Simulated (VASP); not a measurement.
# Cr (Chromium): cell size against the level of theory, part 2 of 3

Which functional gives the lattice of Cr (Chromium) as experiment finds it, and is a dearer one worth its cost? LASPH is on for some levels and off for others; the table marks which. The start is a cell from a database of measured crystal structures.

VASP 6.6.1, plane waves and PAW; the level of theory is named at each step.

Still holding for the runs below: The k-mesh is coarse for a metal.

So far, final volume (Å³): step 2 (relaxation, level LDA) 10.9.

## (3) Relaxation with PBEsol

This step: PBEsol, spin-polarised from a ferromagnetic start (one magnetic atom a cell); plane waves and PAW (Cr_pv) (VASP 6.6.1).

PBEsol restores the gradient expansion of exchange and is tuned for the cells of solids.

File INCAR:

```
SYSTEM = Cr
PREC = Accurate
ENCUT = 520
EDIFF = 1E-06
NELM = 100
ISMEAR = -1
SIGMA = 0.05
LREAL = .FALSE.
ALGO = Normal
GGA = PS
NBANDS = 12
ISPIN = 2
MAGMOM = 3
LMAXMIX = 4
LORBIT = 11
LWAVE = .FALSE.
LCHARG = .FALSE.
KPAR = 2
IBRION = 2
NSW = 60
ISIF = 3
EDIFFG = -0.01
```

File POSCAR:

```
Cr
1.0
   -1.4419500000      1.4419500000      1.4419500000
    1.4419500000     -1.4419500000      1.4419500000
    1.4419500000      1.4419500000     -1.4419500000
Cr
1
Direct
    0.0000000000      0.0000000000      0.0000000000
```

File KPOINTS:

```
Automatic mesh
0
Gamma
11 11 11
0 0 0
```

PAW data sets: Cr_pv (PBE family, release 64).

The run is started by

```console
$ mpirun -np 2 vasp_std
```

The program printed:

```text
[banner, memory and clock lines left out]
running    2 mpi-ranks, on    1 nodes
 distrk:  each k-point on    1 cores,    2 groups
 distr:  one band on    1 cores,    1 groups

 POSCAR found type information on POSCAR Cr
 POSCAR found :  1 types and       1 ions
 [... a notice as in an earlier step ...]

 LDA part: xc-table for (Slater+PW92), standard interpolation
 POSCAR, INCAR and KPOINTS ok, starting setup
 FFT: planning ... GRIDC
 FFT: planning ... GRID_SOFT
 FFT: planning ... GRID
 WAVECAR not read
 entering main loop
       N       E                     dE             d eps       ncg     rms          rms(c)
DAV:   1     0.825496336655E+02    0.82550E+02   -0.69281E+03  2736   0.114E+03
DAV:   2    -0.937598987846E+01   -0.91926E+02   -0.88416E+02  2748   0.297E+02
DAV:   3    -0.106621690686E+02   -0.12862E+01   -0.12658E+01  2996   0.420E+01
DAV:   4    -0.106689055014E+02   -0.67364E-02   -0.67356E-02  2904   0.306E+00
DAV:   5    -0.106689864395E+02   -0.80938E-04   -0.80937E-04  2920   0.309E-01    0.188E+01
DAV:   6    -0.101462025535E+02    0.52278E+00   -0.51522E+00  2824   0.368E+01    0.419E+00
DAV:   7    -0.101854349568E+02   -0.39232E-01   -0.17300E-01  2804   0.433E+00    0.230E+00
DAV:   8    -0.101862201878E+02   -0.78523E-03   -0.64665E-03  2868   0.110E+00    0.974E-01
DAV:   9    -0.101806390142E+02    0.55812E-02   -0.23533E-03  2844   0.656E-01    0.223E-01
DAV:  10    -0.101809835139E+02   -0.34450E-03   -0.50305E-04  2796   0.218E-01    0.402E-02
DAV:  11    -0.101809944256E+02   -0.10912E-04   -0.12909E-05  2976   0.366E-02    0.168E-02
DAV:  12    -0.101809950934E+02   -0.66776E-06   -0.10022E-06  2220   0.998E-03
   1 F= -.10180995E+02 E0= -.10176028E+02  d E =-.101810E+02  mag=     0.0001
 curvature:   0.00 expect dE= 0.000E+00 dE for cont linesearch  0.000E+00
 trial: gam= 0.00000 g(F)=  0.239E-61 g(S)=  0.265E+00 ort = 0.000E+00 (trialstep = 0.100E+01)
 search vector abs. value=  0.265E+00
 bond charge predicted
       N       E                     dE             d eps       ncg     rms          rms(c)
DAV:   1    -0.169955893202E+02   -0.68146E+01   -0.95296E+01  2688   0.164E+02    0.306E+01
DAV:   2    -0.103341829153E+02    0.66614E+01   -0.11998E+01  2712   0.657E+01    0.682E+00
DAV:   3    -0.101128162407E+02    0.22137E+00   -0.19600E-01  2864   0.679E+00    0.465E+00
DAV:   4    -0.100510690800E+02    0.61747E-01   -0.52318E-02  2792   0.305E+00    0.693E-01
DAV:   5    -0.100514324053E+02   -0.36333E-03   -0.20340E-03  2856   0.608E-01    0.176E-01
DAV:   6    -0.100511908794E+02    0.24153E-03   -0.17102E-04  2712   0.179E-01    0.319E-02
DAV:   7    -0.100511772325E+02    0.13647E-04   -0.17794E-05  2712   0.755E-02    0.706E-03
DAV:   8    -0.100511775595E+02   -0.32695E-06   -0.24544E-07  1428   0.611E-03
   2 F= -.10051178E+02 E0= -.10047074E+02  d E =0.129818E+00  mag=     0.0000
[...]
3 F= -.10231694E+02 E0= -.10227159E+02  d E =-.506994E-01  mag=     0.0000
 curvature:  -0.16 expect dE=-0.773E-04 dE for cont linesearch -0.773E-04
 ZBRENT: interpolating
 opt :   0.3704  next Energy=   -10.231766 (dE=-0.508E-01)
 bond charge predicted
       N       E                     dE             d eps       ncg     rms          rms(c)
DAV:   1    -0.102329433306E+02   -0.12486E-02   -0.16544E-02  2688   0.231E+00    0.300E-01
DAV:   2    -0.102318064759E+02    0.11369E-02   -0.28176E-03  2760   0.926E-01    0.521E-02
DAV:   3    -0.102317839966E+02    0.22479E-04   -0.20702E-05  2760   0.730E-02    0.289E-02
DAV:   4    -0.102317753884E+02    0.86082E-05   -0.96257E-06  2808   0.402E-02    0.366E-03
DAV:   5    -0.102317748522E+02    0.53615E-06   -0.18066E-07  1376   0.634E-03
   4 F= -.10231775E+02 E0= -.10227253E+02  d E =-.507798E-01  mag=    -0.0000
 curvature:  -0.14 expect dE=-0.134E-05 dE for cont linesearch -0.134E-05
 trial: gam=-0.00589 g(F)=  0.258E-57 g(S)=  0.927E-05 ort = 0.157E-02 (trialstep = 0.874E+00)
 search vector abs. value=  0.425E-09
 reached required accuracy - stopping structural energy minimisation
```

Elapsed: 26 s, on 2 MPI ranks of AMD EPYC 7R43, shared host; peak memory 0.23 GiB.

Parts of OUTCAR (step 3):

```text
The static configuration has the point symmetry O_h .

 Found     56 irreducible k-points:

   NELECT =      12.0000    total number of electrons

 E-fermi :  11.3256

 spin component 1
 k-point     1 :       0.0000    0.0000    0.0000
  band No.  band energies     occupation
    ...
      3     -31.1858      1.00000
      4       3.3315      1.00000
      5      10.3923      1.00000
      6      10.3923      1.00000
      7      10.3923      1.00000
      8      12.5026      0.00000
      9      12.5026      0.00000
     10      18.4521      0.00000
     11      33.9094      0.00000
     12      33.9094      0.00000

 k-point     2 :       0.0909    0.0000    0.0000
  band No.  band energies     occupation
    ...
      3     -31.1864      1.00000
      4       3.7036      1.00000
      5      10.2459      1.00000
      6      10.3616      1.00000
      7      10.6501      1.00000
      8      12.3487      0.00000
      9      12.5136      0.00000
     10      18.4520      0.00000
     11      33.1310      0.00000
     12      33.7889      0.00000

 k-point     3 :       0.1818    0.0000    0.0000
  band No.  band energies     occupation
    ...
      2     -31.2820      1.00000
      3     -31.1881      1.00000
      4       4.7210      1.00000
      5       9.8697      1.00000
      6      10.1925      1.00000
      7      11.3771      0.26277
      8      12.1450      0.00000
      9      12.5572      0.00000
     10      18.4519      0.00000
     11      30.9391      0.00000
    ...

 k-point     4 :       0.2727    0.0000    0.0000
  band No.  band energies     occupation
    ...
      2     -31.3726      1.00000
      3     -31.1903      1.00000
      4       5.9851      1.00000
      5       9.4086      1.00000
      6      10.0793      1.00000
      7      12.2106      0.00000
      8      12.4261      0.00000
      9      12.6472      0.00000
     10      18.4517      0.00000
     11      27.7865      0.00000
    ...

  Total       -0.0080047     -0.0080047     -0.0080047     -0.0000000     -0.0000000     -0.0000000
  in kB       -1.1508171     -1.1508171     -1.1508171     -0.0000000     -0.0000000     -0.0000000
  external PRESSURE =      -1.1508171 kB  Pullay stress =       0.0000000 kB

  energy-cutoff  :      520.00
  volume of cell :       11.14
      direct lattice vectors                 reciprocal lattice vectors
    -1.407116448  1.407116448  1.407116448     0.000000000  0.355336618  0.355336618
     1.407116448 -1.407116448  1.407116448     0.355336618  0.000000000  0.355336618
     1.407116448  1.407116448 -1.407116448     0.355336618  0.355336618  0.000000000

 POSITION                                       TOTAL-FORCE (eV/Angst)
 -----------------------------------------------------------------------------------
     -1.40712      1.40712      1.40712         0.000000      0.000000      0.000000
 -----------------------------------------------------------------------------------
    total drift:                               -0.000000     -0.000000      0.000000

  FREE ENERGIE OF THE ION-ELECTRON SYSTEM (eV)
  ---------------------------------------------------
  free  energy   TOTEN  =       -10.2317748522 eV

  energy  without entropy=      -10.2227301634  energy(sigma->0) =      -10.22725251

 total charge
# of ion       s       p       d       tot
------------------------------------------
    1        0.444   6.433   4.259  11.135

 magnetization (x)
# of ion       s       p       d       tot
------------------------------------------
    1       -0.000   0.000  -0.000  -0.000

[... 8 parts as in an earlier step ...]

[... 6 further parts left out ...]
```

CONTCAR:

```
Cr
   1.00000000000000
    -1.4071164477472813    1.4071164477472813    1.4071164477472813
     1.4071164477472813   -1.4071164477472813    1.4071164477472813
     1.4071164477472813    1.4071164477472813   -1.4071164477472813
  Cr
     1
Direct
     1.0000000000000000    0.0000000000000000    0.0000000000000000
```

LASPH is off, so gradient terms of the non-spherical density inside the spheres are left out; for open d or f shells this can shift gaps and moments. The PAW data sets were made with PBE, which is usual practice but a small mismatch for other functionals.

Step by step:

| step | energy less that of the first step (eV) | largest force (eV/Å) | pressure (GPa) | volume (Å³) |
| --- | --- | --- | --- | --- |
| 1 | 0.0000 | 0.0000 | -18.06 | 11.99 |
| 2 | 0.1298 | 0.0000 | 48.29 | 9.80 |
| 3 | -0.0507 | 0.0000 | -0.84 | 11.17 |
| 4 | -0.0508 | 0.0000 | -0.12 | 11.14 |

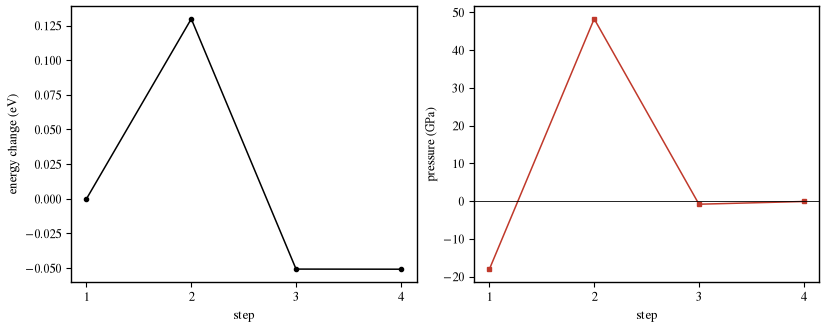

Energy and pressure along the relaxation.

| conventional cell, symmetrised | before | after | change |
| --- | --- | --- | --- |
| a (Å) | 2.884 | 2.814 | -2.4 % |
| b (Å) | 2.884 | 2.814 | -2.4 % |
| c (Å) | 2.884 | 2.814 | -2.4 % |
| volume (Å³/atom) | 11.99 | 11.14 | -7.1 % |

Final coordinates:

```
Cr
1.0
    -1.40712    1.40712    1.40712
     1.40712   -1.40712    1.40712
     1.40712    1.40712   -1.40712
Cr
1
Direct
  0.00000 0.00000 0.00000
```

This step gave:

```yaml
free_energy_toten: -10.23 eV
energy_at_zero_smearing: -10.23 eV
fermi_energy: 11.33 eV
pressure: -0.1151 GPa
scf_cycles_over_all_ionic_steps: 33
```

It ends at 11.14 Å³/atom, -7.1 % from the start, with -0.12 GPa left. The conventional cell has a = 2.814 Å.

## (4) Relaxation with PBE

This step: PBE, spin-polarised from a ferromagnetic start (one magnetic atom a cell); plane waves and PAW (Cr_pv) (VASP 6.6.1).

PBE, the usual starting point, adds the gradient of the density.

INCAR, as its differences from that of step 3:

```diff
@@ -9,3 +9,3 @@
 ALGO = Normal
-GGA = PS
+GGA = PE
 NBANDS = 12
```

POSCAR is that of step 3.

KPOINTS is that of step 3.

The run is started by

```console
$ mpirun -np 2 vasp_std
```

The program printed:

```text
[banner, memory and clock lines left out]
running    2 mpi-ranks, on    1 nodes
[...]
LDA part: xc-table for (Slater+PW92), standard interpolation
 POSCAR, INCAR and KPOINTS ok, starting setup
[...]
entering main loop
       N       E                     dE             d eps       ncg     rms          rms(c)
DAV:   1     0.833863139671E+02    0.83386E+02   -0.69468E+03  2736   0.114E+03
DAV:   2    -0.845710229946E+01   -0.91843E+02   -0.88346E+02  2748   0.298E+02
DAV:   3    -0.974479346230E+01   -0.12877E+01   -0.12662E+01  2988   0.421E+01
DAV:   4    -0.975164890814E+01   -0.68554E-02   -0.68546E-02  2904   0.309E+00
[...]
DAV:  11    -0.948978421567E+01   -0.13543E-04   -0.13165E-05  2996   0.369E-02    0.223E-02
DAV:  12    -0.948978149496E+01    0.27207E-05   -0.27007E-06  2288   0.149E-02    0.454E-03
DAV:  13    -0.948978052980E+01    0.96516E-06   -0.60029E-07  1528   0.876E-03
   1 F= -.94897805E+01 E0= -.94848982E+01  d E =-.948978E+01  mag=     0.0003
[... from here on, the cycles between the ionic steps are left out ...]
   2 F= -.94641824E+01 E0= -.94598225E+01  d E =0.255981E-01  mag=    -0.0000
   3 F= -.95031267E+01 E0= -.94984625E+01  d E =-.133462E-01  mag=     0.0000
   4 F= -.95031307E+01 E0= -.94984714E+01  d E =-.133502E-01  mag=     0.0000
[...]
reached required accuracy - stopping structural energy minimisation
```

Wall time 24 s (2 MPI ranks); peak memory 0.23 GiB; 46 s of CPU time.

From OUTCAR (step 4):

```text
  Total       -0.0003004     -0.0003004     -0.0003004      0.0000000     -0.0000000      0.0000000
  in kB       -0.0417024     -0.0417024     -0.0417024      0.0000000     -0.0000000      0.0000000
  external PRESSURE =      -0.0417024 kB  Pullay stress =       0.0000000 kB

 POSITION                                       TOTAL-FORCE (eV/Angst)
 -----------------------------------------------------------------------------------
     -1.42359      1.42359      1.42359        -0.000000      0.000000     -0.000000
 -----------------------------------------------------------------------------------
    total drift:                               -0.000000     -0.000000      0.000000

  FREE ENERGIE OF THE ION-ELECTRON SYSTEM (eV)
  ---------------------------------------------------
  free  energy   TOTEN  =        -9.5031307436 eV

  energy  without entropy=       -9.4938119890  energy(sigma->0) =       -9.49847137

 magnetization (x)
# of ion       s       p       d       tot
------------------------------------------
    1        0.000  -0.000   0.000   0.000

[... 2 parts as in an earlier step ...]

[... 2 further parts left out ...]
[key lines of the parts left out:]
E-fermi :  10.9747
```

Relaxation path:

| step | energy less that of the first step (eV) | largest force (eV/Å) | pressure (GPa) | volume (Å³) |
| --- | --- | --- | --- | --- |
| 1 | 0.0000 | 0.0000 | -9.19 | 11.99 |
| 2 | 0.0256 | 0.0000 | 18.78 | 10.84 |
| 3 | -0.0133 | 0.0000 | -0.23 | 11.55 |
| 4 | -0.0133 | 0.0000 | 0.00 | 11.54 |

| conventional cell, symmetrised | before | after | change |
| --- | --- | --- | --- |
| a (Å) | 2.884 | 2.847 | -1.3 % |
| b (Å) | 2.884 | 2.847 | -1.3 % |
| c (Å) | 2.884 | 2.847 | -1.3 % |
| volume (Å³/atom) | 11.99 | 11.54 | -3.8 % |

Final coordinates:

```xyz
1
Lattice="-1.4236 1.4236 1.4236 1.4236 -1.4236 1.4236 1.4236 1.4236 -1.4236" Properties=species:S:1:pos:R:3 pbc="T T T"
Cr    0.0000    0.0000    0.0000
```

It ends at 11.54 Å³/atom, -3.8 % from the start, with 0.00 GPa left. The conventional cell has a = 2.847 Å. Against its usual tendency, PBE gives a cell smaller than the listed one.

## (5) Relaxation with r2SCAN

This step: r2SCAN, spin-polarised from a ferromagnetic start (one magnetic atom a cell); plane waves and PAW (Cr_pv) (VASP 6.6.1).

r2SCAN adds the kinetic-energy density, costs more than a GGA and is run with LASPH.

INCAR, as its differences from that of step 4:

```diff
@@ -9,3 +9,4 @@
 ALGO = Normal
-GGA = PE
+METAGGA = R2SCAN
+LASPH = .TRUE.
 NBANDS = 12
```

POSCAR is that of step 4.

KPOINTS is that of step 4.

The run is started by

```console
$ mpirun -np 2 vasp_std
```

The program printed:

```text
[banner, memory and clock lines left out]
running    2 mpi-ranks, on    1 nodes
[...]
[... a notice as in an earlier step ...]

 LDA part: xc-table for (None), standard interpolation
 POSCAR, INCAR and KPOINTS ok, starting setup
[...]
entering main loop
       N       E                     dE             d eps       ncg     rms          rms(c)
DAV:   1     0.790721018186E+02    0.79072E+02   -0.70963E+03  2736   0.117E+03
DAV:   2    -0.158845595370E+02   -0.94957E+02   -0.90731E+02  2744   0.305E+02
DAV:   3    -0.173185954673E+02   -0.14340E+01   -0.14219E+01  2940   0.456E+01
DAV:   4    -0.173268226417E+02   -0.82272E-02   -0.82267E-02  2880   0.343E+00
[...]
DAV:  15    -0.147720647314E+02   -0.25238E-05   -0.42777E-06  2152   0.137E-02    0.516E-03
DAV:  16    -0.147720657353E+02   -0.10038E-05   -0.17162E-06  1364   0.773E-03    0.301E-03
DAV:  17    -0.147720659319E+02   -0.19669E-06   -0.15914E-07  1344   0.432E-03
   1 F= -.14772066E+02 E0= -.14767874E+02  d E =-.147721E+02  mag=     0.0021
[... from here on, the cycles between the ionic steps are left out ...]
   2 F= -.14704541E+02 E0= -.14701046E+02  d E =0.675253E-01  mag=     0.0000
   3 F= -.14799985E+02 E0= -.14796124E+02  d E =-.279187E-01  mag=     0.0000
   4 F= -.14800010E+02 E0= -.14796158E+02  d E =-.279438E-01  mag=    -0.0000
[...]
reached required accuracy - stopping structural energy minimisation
```

It took 2.5 min on 2 MPI ranks; peak memory 0.23 GiB.

OUTCAR, selected parts (step 5):

```text
  Total       -0.0027983     -0.0027983     -0.0027983      0.0000000      0.0000000      0.0000000
  in kB       -0.3946197     -0.3946197     -0.3946197      0.0000000      0.0000000      0.0000000
  external PRESSURE =      -0.3946197 kB  Pullay stress =       0.0000000 kB

 POSITION                                       TOTAL-FORCE (eV/Angst)
 -----------------------------------------------------------------------------------
     -1.41620      1.41620      1.41620         0.000000     -0.000000      0.000000
 -----------------------------------------------------------------------------------
    total drift:                               -0.000000     -0.000000      0.000000

  FREE ENERGIE OF THE ION-ELECTRON SYSTEM (eV)
  ---------------------------------------------------
  free  energy   TOTEN  =       -14.8000096952 eV

  energy  without entropy=      -14.7923060408  energy(sigma->0) =      -14.79615787

 magnetization (x)
# of ion       s       p       d       tot
------------------------------------------
    1       -0.000  -0.000  -0.000  -0.000

[... 2 parts as in an earlier step ...]

[... 2 further parts left out ...]
[key lines of the parts left out:]
E-fermi :  11.1182
```

The steps of the relaxation:

| step | energy less that of the first step (eV) | largest force (eV/Å) | pressure (GPa) | volume (Å³) |
| --- | --- | --- | --- | --- |
| 1 | 0.0000 | 0.0000 | -13.43 | 11.99 |
| 2 | 0.0675 | 0.0000 | 32.33 | 10.33 |
| 3 | -0.0279 | 0.0000 | -0.43 | 11.38 |
| 4 | -0.0279 | 0.0000 | -0.04 | 11.36 |

| conventional cell, symmetrised | before | after | change |
| --- | --- | --- | --- |
| a (Å) | 2.884 | 2.832 | -1.8 % |
| b (Å) | 2.884 | 2.832 | -1.8 % |
| c (Å) | 2.884 | 2.832 | -1.8 % |
| volume (Å³/atom) | 11.99 | 11.36 | -5.3 % |

Final coordinates:

```cif
data_structure
_symmetry_space_group_name_H-M 'P 1'
_symmetry_Int_Tables_number 1
_cell_length_a 2.4529
_cell_length_b 2.4529
_cell_length_c 2.4529
_cell_angle_alpha 109.471
_cell_angle_beta 109.471
_cell_angle_gamma 109.471
_cell_volume 11.36
loop_
_atom_site_label
_atom_site_type_symbol
_atom_site_fract_x
_atom_site_fract_y
_atom_site_fract_z
_atom_site_occupancy
Cr1 Cr 0.00000 0.00000 0.00000 1
```

It ends at 11.36 Å³/atom, -5.3 % from the start, with -0.04 GPa left. The conventional cell has a = 2.832 Å.

## (6) Relaxation with PBE + D3(BJ)

This step: PBE with D3(BJ), spin-polarised from a ferromagnetic start (one magnetic atom a cell); plane waves and PAW (Cr_pv) (VASP 6.6.1).

A dispersion term adds the long-range attraction that semilocal functionals lack. D3 with Becke-Johnson damping keeps a finite attraction at short range.

INCAR, as its differences from that of step 5:

```diff
@@ -9,4 +9,4 @@
 ALGO = Normal
-METAGGA = R2SCAN
-LASPH = .TRUE.
+GGA = PE
+IVDW = 12
 NBANDS = 12
```

POSCAR is that of step 5.

KPOINTS is that of step 5.

The run is started by

```console
$ mpirun -np 2 vasp_std
```

The program printed:

```text
[... set-up lines as in an earlier step ...]
 entering main loop
       N       E                     dE             d eps       ncg     rms          rms(c)
[... 13 cycles as in an earlier step ...]
   1 F= -.99659258E+01 E0= -.99610434E+01  d E =-.996593E+01  mag=     0.0003
[...]
2 F= -.98758928E+01 E0= -.98717484E+01  d E =0.900329E-01  mag=     0.0000
[...]
3 F= -.10005764E+02 E0= -.10001237E+02  d E =-.398382E-01  mag=     0.0000
[...]
4 F= -.10005806E+02 E0= -.10001288E+02  d E =-.398800E-01  mag=    -0.0000
[...]
reached required accuracy - stopping structural energy minimisation
```

Elapsed: 27 s, on 2 MPI ranks; peak memory 0.25 GiB.

Parts of OUTCAR (step 6):

```text
 Edisp (eV)   -0.50873

 Edisp (eV)   -0.50966

  Total      -0.00659    -0.00659    -0.00659     0.00000    -0.00000    -0.00000
  in kB      -0.93951    -0.93951    -0.93951     0.00000    -0.00000    -0.00000
  external pressure =       -0.94 kB  Pullay stress =        0.00 kB

 POSITION                                       TOTAL-FORCE (eV/Angst)
 -----------------------------------------------------------------------------------
     -1.41088      1.41088      1.41088         0.000000      0.000000     -0.000000
 -----------------------------------------------------------------------------------
    total drift:                               -0.000000     -0.000000      0.000000

  FREE ENERGIE OF THE ION-ELECTRON SYSTEM (eV)
  ---------------------------------------------------
  free  energy   TOTEN  =       -10.0058058042 eV

  energy  without entropy=       -9.9967699854  energy(sigma->0) =      -10.00128789

[... 3 parts as in an earlier step ...]

[... 2 further parts left out ...]
[key lines of the parts left out:]
E-fermi :  11.3607
```

Dispersion corrections of this kind ignore metallic screening and tend to overbind metals.

It ends at 11.23 Å³/atom, -6.3 % from the start, with -0.09 GPa left. The conventional cell has a = 2.822 Å. Against plain PBE, the dispersion term moves a by -0.9 %.

[end of part 2 of 3]

[Lines on the potential files, build, host, timing and source positions are cut from VASP's logs without a mark.]

[Logs are printed without paths, hosts, clocks, repeated set-up lines and the standing remarks that a program may print on its own settings, such as how far it seeks lower states.]

[Hosts, paths, dates, database ids (printed as entryN), source tags and the programs' standing remarks are cut or masked in the printed files.]

[A measured line is paired with the nearest computed mode of its activity, which favours agreement.]

[In band tables of VASP the shares of atoms and orbitals are scaled to a sum of 1 inside the atoms' spheres.]
